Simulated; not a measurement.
# HfPbO3: what a guessed cell relaxes into, part 2 of 2

The task: take a trial cell of HfPbO3 to zero force and stress.

DFT PBE, scalar-relativistic, plane waves, PAW.

## (4) Final relaxation

The end of the coarse run is made exact in the group found at a tolerance of 0.06 Å and reduced to its primitive cell.

Input file input.yaml:

```yaml
crystal:
  lattice:
    - [4.2733486873, 0.0, 0.0]
    - [0.0, 4.2733486873, 0.0]
    - [0.0, 0.0, 4.2733486873]
  atoms:
    - { symbol: Hf, position: [0.5, 0.5, 0.5] }
    - { symbol: Pb, position: [0.0, 0.0, 0.0] }
    - { symbol: O, position: [0.5, 0.0, 0.0] }
    - { symbol: O, position: [0.0, 0.0, 0.5] }
    - { symbol: O, position: [0.0, 0.5, 0.0] }
basis:
  ecutwfc: 420
kpoints:
  mp_grid: { grid: [10, 10, 10] }
hamiltonian:
  xc: pbe
scf:
  occupations: { method: gaussian, width: 0.1 }
output:
  forces: true
  stress: true
  eigenvalues: true
  write_density: true
  write_potential: true
  elf: true
  volumetric_format: npy
relax:
  adjacent_minimum: "off"
  f_tol: 0.01
  max_steps: 80
  cell: { stress_tol: 0.05 }
```

The run is started by

```sh
$ dft run input.yaml --threads 1 --pin off --max-ram 2560MiB --backend cpu --events-out ev --progress --plain --runs-dir out
```

The log of the run:

```text
Warning: RAYON_NUM_THREADS=1 ignored (pool sized by the plan → 1); use --threads N
Engine: dft, x86_64-unknown-linux-gnu
Pseudopotentials: kind: paw
Pseudopotential: Hf, paw, valence charge 26, recommended cutoff 420 eV (normal), Hf.paw
Pseudopotential: Pb, paw, valence charge 14, recommended cutoff 420 eV (normal), Pb.paw
Pseudopotential: O, paw, valence charge 6, recommended cutoff 420 eV (normal), O.paw
Functional definition: PBE
  parameter kappa = 0.804
  parameter beta = 0.06672455060314922
  exchange = pbe_x(kappa = kappa, mu = beta*pi^2/3)
  correlation = pbe_c(beta = beta)
Crystal: 5 atoms, lattice volume = 78.038 Å³
Basis set: ecut = 420 eV, 1503 PW (Γ), exchange–correlation on 60×60×60 points (8 copies of the dense FFT grid, shifted against one another)
Bands: 35, of which v1, the nominal top of the filled ones, is band 29 counted from 1 (28 counted from 0)
Symmetry: 48 space group operations
Space group: Pm-3m (ITA 221), of the structure as read, at distance tolerance 4.3e-5 Å
k-points: 56 of 1000
Non-local potential: Hf, projectors of the file, l = 0: 3, l = 1: 2, l = 2: 2, l = 3: 3
Non-local potential: Pb, projectors of the file, l = 0: 2, l = 1: 2, l = 2: 2, l = 3: 2
Non-local potential: O, projectors of the file, l = 0: 2, l = 1: 2, l = 2: 1
PAW form: soft (Blöchl's): semilocal exchange-correlation on the pseudo side does not see the compensation charge
PAW one-centre angular grid: Hf, 590 points (default); XC on 64 Gauss nodes
PAW one-centre angular grid: Pb, 590 points (default); XC on 64 Gauss nodes
PAW one-centre angular grid: O, 110 points (default); XC on 64 Gauss nodes
Initial density: superposition of atomic densities (neutral atoms: chi_scale 0, normalization atom), corrected by the library's trained network
Initial wavefunctions: pseudopotential atomic-orbital guess
Functional: x = pbe(κ = 0.804, μ = 0.2195149727645171), c = pbe(β = 0.06672455060314922)
SCF iter   1: F=—  HF=-29324.148504 eV  |F-HF|=—  |Δ(HF+E_count)|=         —  Δρ=5.68e-3  dr2=6.40e-2  ethr=1.77e-3  ⟨swp⟩=6.2  Hψ=7558  notcnv=0
preconditioner: auto → Kerker (q_TF=auto, 2.597 Å⁻¹)  [metal: Δε(μ)=0.022 eV  Ē_g=12.778 eV  σ=0.100 eV  W_gap=0.12  n_scr=26 (ndim 8)  ℏωp=29.7 eV  f_vac=0.000  D(μ)=5.04/eV (n_scr^D=56)]
SCF iter   2: F=—  HF=-29324.141847 eV  |F-HF|=—  |Δ(HF+E_count)|=   6.66e-3  Δρ=3.72e-3  dr2=3.04e-2  ethr=1.10e-4  ⟨swp⟩=1.8  Hψ=2699  notcnv=0  defer=4
SCF iter   3: F=—  HF=-29324.135296 eV  |F-HF|=—  |Δ(HF+E_count)|=   6.55e-3  Δρ=8.65e-4  dr2=1.58e-3  ethr=5.24e-5  ⟨swp⟩=7.5  Hψ=14321  notcnv=0  defer=10
automatic band count: the SCF goes on with 41 bands, as 35 were too few: the levels above may hold too much charge
SCF iter   4: F=—  HF=-29324.134149 eV  |F-HF|=—  |Δ(HF+E_count)|=   1.15e-3  Δρ=5.92e-4  dr2=3.62e-4  ethr=2.72e-6  ⟨swp⟩=2.0  Hψ=4373  notcnv=0  defer=11
SCF iter   5: F=—  HF=-29324.134088 eV  |F-HF|=—  |Δ(HF+E_count)|=   6.05e-5  Δρ=1.18e-4  dr2=9.93e-6  ethr=6.24e-7  ⟨swp⟩=2.3  Hψ=3515  notcnv=0  defer=11
SCF iter   6: F=—  HF=-29324.133677 eV  |F-HF|=—  |Δ(HF+E_count)|=   4.11e-4  Δρ=4.28e-5  dr2=1.48e-6  ethr=1.71e-8  ⟨swp⟩=2.3  Hψ=3747  notcnv=0  defer=11
SCF iter   7: F=—  HF=-29324.133678 eV  |F-HF|=—  |Δ(HF+E_count)|=   7.05e-7  Δρ=1.91e-5  dr2=3.21e-7  ethr=2.55e-9  ⟨swp⟩=2.0  Hψ=3666  notcnv=0  defer=11
SCF iter   8: F=-29324.133678 eV  HF=-29324.133678 eV  |F-HF|=6.60e-9  |Δ(HF+E_count)|=  1.42e-10  Δρ=5.65e-6  dr2=2.51e-8  ethr=1.72e-10  ⟨swp⟩=15.4  Hψ=17540  notcnv=0
SCF 1 converged in 8 iterations: F = -29324.133678 eV  dr2 = 2.51e-8
relax step   1: F+E_penalty+E_count = -29324.13367799 eV  Δ(F+E_penalty+E_count) = +0.000e0 eV  max|allowed force component| = 3.727e-29 eV/Å  Δτ_max = 0.0000 Å  P = -0.538 GPa  Ω = 78.038 Å³  (8 SCF iters, dr2 threshold 1.00e-7 eV, accepted)
Crystal: 5 atoms, lattice volume = 77.583 Å³
Bands: 41, of which v1, the nominal top of the filled ones, is band 29 counted from 1 (28 counted from 0)
Initial density: handed on by an earlier stage of this run
Initial wavefunctions: those handed on with the density
iter 1 solved again at ethr=1.77e-6 eV; its pass at ethr=3.10e-3 eV (dr2=1.03e-3 eV) is discarded
SCF iter   1: F=—  HF=-29324.136163 eV  |F-HF|=—  |Δ(HF+E_count)|=         —  Δρ=7.38e-4  dr2=9.39e-4  ethr=1.77e-6  ⟨swp⟩=2.4  Hψ=10453  notcnv=0
preconditioner: auto → Kerker (q_TF=auto, 2.599 Å⁻¹)  [metal: Δε(μ)=0.017 eV  Ē_g=15.850 eV  σ=0.100 eV  W_gap=0.09  n_scr=26 (ndim 8)  ℏωp=29.8 eV  f_vac=0.000  D(μ)=5.14/eV (n_scr^D=56)]
SCF iter   2: F=—  HF=-29324.136034 eV  |F-HF|=—  |Δ(HF+E_count)|=   1.28e-4  Δρ=4.78e-4  dr2=4.48e-4  ethr=1.62e-6  ⟨swp⟩=1.0  Hψ=2296  notcnv=0
SCF iter   3: F=—  HF=-29324.135531 eV  |F-HF|=—  |Δ(HF+E_count)|=   5.03e-4  Δρ=1.28e-4  dr2=2.41e-5  ethr=7.72e-7  ⟨swp⟩=2.0  Hψ=3044  notcnv=0
SCF iter   4: F=—  HF=-29324.135512 eV  |F-HF|=—  |Δ(HF+E_count)|=   1.90e-5  Δρ=8.26e-5  dr2=4.46e-6  ethr=4.15e-8  ⟨swp⟩=2.2  Hψ=3907  notcnv=0
iter 5 did not close the SCF: its close was put off for the readings that it lacked (scf_convergence_deferred on its scf_iter line)
SCF iter   5: F=-29324.135513 eV  HF=-29324.135513 eV  |F-HF|=9.08e-8  |Δ(HF+E_count)|=   1.07e-6  Δρ=1.36e-5  dr2=1.42e-7  ethr=7.69e-9  ⟨swp⟩=2.0  Hψ=3801  notcnv=0
SCF iter   6: F=-29324.135513 eV  HF=-29324.135513 eV  |F-HF|=7.74e-9  |Δ(HF+E_count)|=   1.60e-8  Δρ=4.36e-6  dr2=1.96e-8  ethr=2.45e-10  ⟨swp⟩=9.2  Hψ=15845  notcnv=0
SCF 2 converged in 6 iterations: F = -29324.135513 eV  dr2 = 1.96e-8
relax step   2: F+E_penalty+E_count = -29324.13551334 eV  Δ(F+E_penalty+E_count) = -1.835e-3 eV  max|allowed force component| = 1.022e-29 eV/Å  Δτ_max = 0.0000 Å  P = +0.191 GPa  Ω = 77.583 Å³  energy of the carried Pulay correction = +1.337e-3 eV  (6 SCF iters, dr2 threshold 5.00e-7 eV, accepted)
Crystal: 5 atoms, lattice volume = 77.702 Å³
iter 1 solved again at ethr=1.17e-7 eV; its pass at ethr=3.10e-3 eV (dr2=6.79e-5 eV) is discarded
SCF iter   1: F=—  HF=-29324.135654 eV  |F-HF|=—  |Δ(HF+E_count)|=         —  Δρ=1.91e-4  dr2=6.25e-5  ethr=1.17e-7  ⟨swp⟩=2.5  Hψ=9812  notcnv=0
preconditioner: auto → Kerker (q_TF=auto, 2.599 Å⁻¹)  [metal: Δε(μ)=0.019 eV  Ē_g=15.841 eV  σ=0.100 eV  W_gap=0.11  n_scr=26 (ndim 8)  ℏωp=29.8 eV  f_vac=0.000  D(μ)=5.11/eV (n_scr^D=56)]
SCF iter   2: F=—  HF=-29324.135242 eV  |F-HF|=—  |Δ(HF+E_count)|=   4.12e-4  Δρ=1.24e-4  dr2=2.98e-5  ethr=1.08e-7  ⟨swp⟩=1.0  Hψ=2298  notcnv=0
SCF iter   3: F=—  HF=-29324.135236 eV  |F-HF|=—  |Δ(HF+E_count)|=   6.50e-6  Δρ=3.56e-5  dr2=1.80e-6  ethr=5.14e-8  ⟨swp⟩=2.0  Hψ=3056  notcnv=0
SCF iter   4: F=—  HF=-29324.135234 eV  |F-HF|=—  |Δ(HF+E_count)|=   1.46e-6  Δρ=2.25e-5  dr2=2.91e-7  ethr=3.10e-9  ⟨swp⟩=2.2  Hψ=3914  notcnv=0
iter 5 did not close the SCF: its close was put off for the readings that it lacked (scf_convergence_deferred on its scf_iter line)
SCF iter   5: F=-29324.135234 eV  HF=-29324.135234 eV  |F-HF|=1.43e-8  |Δ(HF+E_count)|=   7.72e-8  Δρ=5.54e-6  dr2=2.20e-8  ethr=5.01e-10  ⟨swp⟩=2.1  Hψ=3811  notcnv=0
SCF iter   6: F=-29324.135234 eV  HF=-29324.135234 eV  |F-HF|=2.00e-10  |Δ(HF+E_count)|=   3.59e-9  Δρ=1.53e-6  dr2=1.85e-9  ethr=3.79e-11  ⟨swp⟩=8.1  Hψ=14547  notcnv=0
SCF 3 converged in 6 iterations: F = -29324.135234 eV  dr2 = 1.85e-9
relax step   3: F+E_penalty+E_count = -29324.13523427 eV  Δ(F+E_penalty+E_count) = +2.791e-4 eV  max|allowed force component| = 6.258e-30 eV/Å  Δτ_max = 0.0000 Å  P = -0.001 GPa  Ω = 77.702 Å³  energy of the carried Pulay correction = +9.880e-4 eV  (6 SCF iters, dr2 threshold 9.10e-8 eV, accepted)
Initial wavefunctions: pseudopotential atomic-orbital guess (no wavefunctions were taken with the density)
iter 1 solved again at ethr=3.68e-8 eV; its pass at ethr=3.10e-3 eV (dr2=2.13e-5 eV) is discarded
SCF iter   1: F=—  HF=-29324.134661 eV  |F-HF|=—  |Δ(HF+E_count)|=         —  Δρ=3.29e-5  dr2=1.28e-7  ethr=3.68e-8  ⟨swp⟩=4.6  Hψ=16314  notcnv=0
preconditioner: auto → Kerker (q_TF=auto, 2.599 Å⁻¹)  [metal: Δε(μ)=0.018 eV  Ē_g=15.841 eV  σ=0.100 eV  W_gap=0.10  n_scr=26 (ndim 8)  ℏωp=29.8 eV  f_vac=0.000  D(μ)=5.12/eV (n_scr^D=56)]
SCF iter   2: F=—  HF=-29324.134258 eV  |F-HF|=—  |Δ(HF+E_count)|=   4.03e-4  Δρ=1.65e-5  dr2=3.15e-8  ethr=2.21e-10  ⟨swp⟩=3.0  Hψ=4437  notcnv=0
SCF iter   3: F=—  HF=-29324.134258 eV  |F-HF|=—  |Δ(HF+E_count)|=   5.81e-8  Δρ=4.14e-6  dr2=3.73e-9  ethr=5.44e-11  ⟨swp⟩=2.1  Hψ=3807  notcnv=0
SCF iter   4: F=—  HF=-29324.134258 eV  |F-HF|=—  |Δ(HF+E_count)|=   3.20e-9  Δρ=1.65e-6  dr2=1.70e-9  ethr=6.43e-12  ⟨swp⟩=2.1  Hψ=3992  notcnv=0
SCF iter   5: F=—  HF=-29324.134258 eV  |F-HF|=—  |Δ(HF+E_count)|=  1.20e-10  Δρ=6.34e-7  dr2=3.20e-10  ethr=2.92e-12  ⟨swp⟩=2.0  Hψ=2877  notcnv=0
SCF iter   6: F=—  HF=-29324.134258 eV  |F-HF|=—  |Δ(HF+E_count)|=  3.64e-11  Δρ=1.80e-7  dr2=5.19e-11  ethr=1.00e-12  ⟨swp⟩=1.4  Hψ=2358  notcnv=0
SCF iter   7: F=-29324.134258 eV  HF=-29324.134258 eV  |F-HF|=0.00e0  |Δ(HF+E_count)|=  1.46e-11  Δρ=6.32e-8  dr2=2.04e-12  ethr=1.00e-12  ⟨swp⟩=8.0  Hψ=11049  notcnv=0
SCF 4 converged in 7 iterations: F = -29324.134258 eV  dr2 = 2.04e-12
relax step   4: F+E_penalty+E_count = -29324.13425794 eV  Δ(F+E_penalty+E_count) = +9.763e-4 eV  max|allowed force component| = 1.036e-29 eV/Å  Δτ_max = 0.0000 Å  P = -0.024 GPa  Ω = 77.702 Å³  stress off target by 2.43e-2 GPa  SCF on the basis re-selected at this cell (its energy is not comparable with the rows above)  (7 SCF iters)
basis re-selected at this cell: Δ(F+E_penalty+E_count) = +9.763e-4 eV, ΔP = -0.023 GPa vs the last step (what re-selecting the basis moved, of the pressure what is left beyond the Pulay correction that the steps carried, after the strain that the cell walked since its last selection, with what the two solves' SCF thresholds leave and, on support functions, any second-order correction that the steps lacked; it is no measure of the basis error at this ecutwfc). This SCF's stress stands 2.43e-2 GPa from its target on what of the cell is left free (relax.cell.stress_tol is 5.00e-2 GPa) and its largest allowed force component is 1.04e-29 eV/Å (relax.f_tol is 1.00e-2 eV/Å): within both
SCF converged after 7 iterations
Free energy (F): -29324.134258 eV
Harris-Foulkes:  -29324.134258 eV  (|F-HF|=0.00e0)
Internal energy: -29324.108668 eV  (E = F + TS)
E sigma→0 (E₀):  -29324.121463 eV
Entropy (-TS):   -0.025589 eV (-5.118 meV/atom)
Fermi energy:    12.927284 eV
--- Per-component energies (eV) ---
  E_band       = -175.766619
  E_kinetic    = 1228.149074
  E_local      = -7775.795254  (includes V_loc(G=0)·N_el)
  E_nonlocal   = -747.095817
  E_hartree    = 3406.022675
  E_xc         = -733.676206
  E_vxc        = -670.685215  (∫ρ·V_xc dr)
  E_paw        = -17811.384987  (= ΣΔE_a)
  E_vpaw       = 977.608167  (= ΣTr[D̂ρ^β])
  E_aug_tail   = 0.007076  (compensation charges beyond the density's cutoff)
  E_ewald      = -6890.335230
  E_smearing   = -0.025589  (= −TS)
  E_closure    = 0.000000  (closes the sum)
  Σ components = -29324.134258   (vs F -29324.134258, Δ=0.00e0)
--- Forces (eV/Å), atoms counted from 1 ---
  atom   1  Hf    -0.00000000     0.00000000     0.00000000
  atom   2  Pb     0.00000000    -0.00000000     0.00000000
  atom   3  O      0.00000000     0.00000000    -0.00000000
  atom   4  O     -0.00000000    -0.00000000    -0.00000000
  atom   5  O     -0.00000000     0.00000000     0.00000000
  max |Σ_I F_I| component: 1.13e-29 eV/Å
--- Stress (GPa, compression-positive) ---
       -0.024322       0.000000       0.000000
        0.000000      -0.024322      -0.000000
        0.000000      -0.000000      -0.024322
  P = ⅓ Tr σ = -0.0243 GPa (-0.243 kbar)
--- Band table (eV; the first three rows and the last of 56) ---
  k-point 0: bands = ["-52.2411", "-20.7303", "-20.7303", "-20.7303", "-7.5220", "-7.3767", "-7.3767", "-4.2048", "-4.2048", "-4.2048", "-2.2368", "-2.2244", "-2.2244", "-2.2244", "-2.2121", "-2.2121", "-2.2121", "-2.1155", "-2.1155", "5.7969", "5.7969", "5.7969", "8.8482", "9.0862", "9.0862", "9.0862", "9.0877", "9.0877", "9.0877", "11.4371", "12.0635", "12.0635", "13.1424", "13.1424", "13.1424", "20.8235", "20.8235", "20.8235", "24.0434", "24.0434", "25.3941"]
  k-point 1: bands = ["-52.2411", "-20.7316", "-20.7302", "-20.7302", "-7.4938", "-7.3756", "-7.3263", "-4.2091", "-4.2091", "-4.2047", "-2.2858", "-2.2367", "-2.2272", "-2.2242", "-2.2242", "-2.2120", "-2.2120", "-2.2110", "-2.1116", "5.7243", "5.8168", "5.8168", "8.3012", "8.9862", "9.0529", "9.0529", "9.0734", "9.0734", "9.8492", "11.6680", "12.1483", "12.2072", "13.1461", "13.2369", "13.2369", "20.4600", "20.7952", "20.7952", "23.7109", "24.0880", "24.3148"]
  k-point 2: bands = ["-52.2411", "-20.7352", "-20.7299", "-20.7299", "-7.4580", "-7.3727", "-7.1359", "-4.2203", "-4.2203", "-4.2043", "-2.7377", "-2.2366", "-2.2338", "-2.2239", "-2.2239", "-2.2120", "-2.2117", "-2.2117", "-2.1022", "5.5828", "5.8686", "5.8686", "7.7774", "8.7527", "8.9722", "8.9722", "9.0383", "9.0383", "10.9598", "12.2152", "12.4429", "12.5521", "13.1557", "13.4823", "13.4823", "19.5015", "20.7185", "20.7185", "23.0117", "23.3447", "23.3447"]
  k-point 55: bands = ["-52.2406", "-20.7407", "-20.7407", "-20.7407", "-6.2400", "-6.2400", "-6.2400", "-4.7232", "-4.7232", "-4.2980", "-4.2980", "-4.2980", "-2.2400", "-2.2227", "-2.2227", "-2.2227", "-2.2128", "-2.2128", "-2.2128", "1.1662", "7.5872", "7.5872", "7.5872", "9.9457", "9.9457", "9.9457", "10.2706", "10.2706", "12.6078", "12.6078", "12.6078", "13.1181", "13.7844", "13.7844", "17.2540", "18.6580", "18.6580", "18.6580", "19.2055", "19.2055", "19.2055"]
--- Relaxed structure (3 steps of the walk, 3 accepted, 1 SCFs on fresh bases) ---
  F+E_penalty+E_count = -29324.13425794 eV   max|allowed force component| = 1.036e-29 eV/Å   (the final SCF, on the basis selected at the relaxed cell)
  cell:  # Å, volume = 77.7016 Å³
    - [4.267203185217261, -2.8888949165808538e-34, -4.81482486096809e-35]
    - [-2.8888949165808538e-34, 4.267203185217261, 0.0]
    - [-4.81482486096809e-35, 0.0, 4.267203185217261]
  atoms:
    - { symbol: Hf, position: [0.5, 0.5, 0.5] }
    - { symbol: Pb, position: [1.1736562864167449e-38, 4.841332193357621e-38, -1.613777397811492e-38] }
    - { symbol: O, position: [0.5, -1.0269492544606568e-38, -3.81438294054573e-38] }
    - { symbol: O, position: [-1.3497047328473547e-37, -6.895230700313709e-38, 0.5] }
    - { symbol: O, position: [-1.3497047328452766e-37, 0.5, 2.0538985062900091e-38] }
```

Run time: 70 s. Hardware: 1 thread of Intel Xeon at 2.70GHz, shared host; peak memory 0.49 GiB.

Step by step:

```csv
step,E - E(step 1) (eV/cell),largest force component (eV/Å),pressure (GPa),volume (Å³)
1,0.0000,0.0000,-0.54,78.04
2,-0.0018,0.0000,0.19,77.58
3,-0.0016,0.0000,0.00,77.70
4,-0.0006,0.0000,-0.02,77.70
```

Step 1 is the start. Step 4 repeats the geometry before it on a plane-wave basis chosen anew for that cell, so its energy need not be comparable with the rows above.

|  | before | after | change |
| --- | --- | --- | --- |
| a (Å) | 4.273 | 4.267 | -0.1 % |
| b (Å) | 4.273 | 4.267 | -0.1 % |
| c (Å) | 4.273 | 4.267 | -0.1 % |
| volume (Å³/atom) | 15.61 | 15.54 | -0.4 % |
| shortest distance (Å) | 2.137 | 2.134 | -0.1 % |
| space group (0.01 Å) | Pm-3m | Pm-3m | same |

The run keeps the 48 symmetry operations of the start, so it could not have lowered the symmetry.

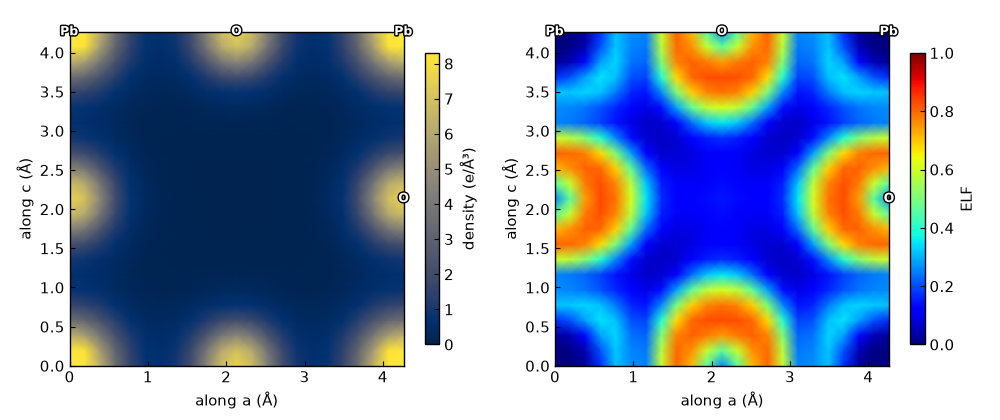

Density (left) and ELF (right) in a lattice plane of the grid's cell (edges 4.27 and 4.27 Å, at 0.000 of the third edge), which holds Pb and O. Only atoms in the plane are labelled; the density scale stops at 8.30 e/Å³. Both are smooth fields of the valence electrons: close to the nuclei they are not physical.

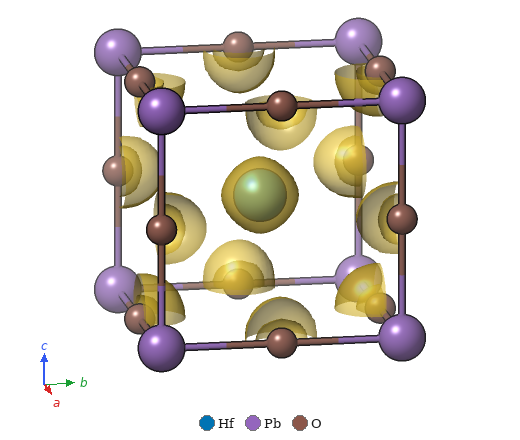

Surface of ELF = 0.77, drawn in one cell.

The highest ELF values outside the cores: 0.83 in the shell around O, 0.6 Å from O.

## (5) A further run, with the input changed

input.yaml, as its differences from that of step 4:

```diff
@@ -6,3 +6,3 @@
   atoms:
-    - { symbol: Hf, position: [0.5, 0.5, 0.5] }
+    - { symbol: Xx, position: [0.5, 0.5, 0.5] }
     - { symbol: Pb, position: [0.0, 0.0, 0.0] }
@@ -19,10 +19,7 @@
   occupations: { method: gaussian, width: 0.1 }
+  max_iter: 80
 output:
   forces: true
+  eigenvalues: true
   stress: true
-  eigenvalues: true
-  write_density: true
-  write_potential: true
-  elf: true
-  volumetric_format: npy
 relax:
```

The run is started by

```sh
$ dft run input.yaml --threads 1 --pin off --max-ram 2560MiB --backend cpu --events-out ev --progress --plain --runs-dir out
```

The log of the run:

```text
Error: YAML parse error: error: line 7 column 17: `Xx` is not an element symbol (H … Og, case-exact)
 --> <input>:7:17
  |
5 |     - [0.0, 0.0, 4.2733486873]
6 |   atoms:
7 |     - { symbol: Xx, position: [0.5, 0.5, 0.5] }
  |                 ^ `Xx` is not an element symbol (H … Og, case-exact)
8 |     - { symbol: Pb, position: [0.0, 0.0, 0.0] }
9 |     - { symbol: O, position: [0.5, 0.0, 0.0] }
  |
```

It took 0.04 s on 1 thread of Intel Xeon at 2.70GHz, shared host; peak memory 0.025 GiB.

## (6) Why it ended so

Nothing was computed: the input was turned down at the start. The line that matters: «line 7 column 17: `Xx` is not an element symbol (H … Og, case-exact)»

An atom's symbol is no element symbol as the program reads them.

Fix: mend the symbol.

## (7) What came out

This closing draws on all 2 parts. Changes of volume or cell count from the first structure of part 1.

```
                                                              quantity                                                                      value
                                symmetry at the end (tolerance 0.05 Å)                                                space group Pm-3m (No. 221)
                                                     conventional cell  a = 4.267 Å, b = 4.267 Å, c = 4.267 Å, α = 90.00°, β = 90.00°, γ = 90.00°
                                                                volume                                                              15.54 Å³/atom
energy over the elements (uncorrected; H, N, O, F and Cl as molecules)                                                              -0.29 eV/atom
                                                       gap on the mesh                                                               none (metal)
```

In words: The space group Pm-3m (No. 221) is kept, and the volume per atom grows by 23.3 % from the first guess. A negative formation energy is needed for stability but isn't enough; other structures and compounds were not set against it here. No finished test with a distortion of lower symmetry is shown, so the end may be a saddle point. The runs treat Hf, Pb without spin-orbit coupling.
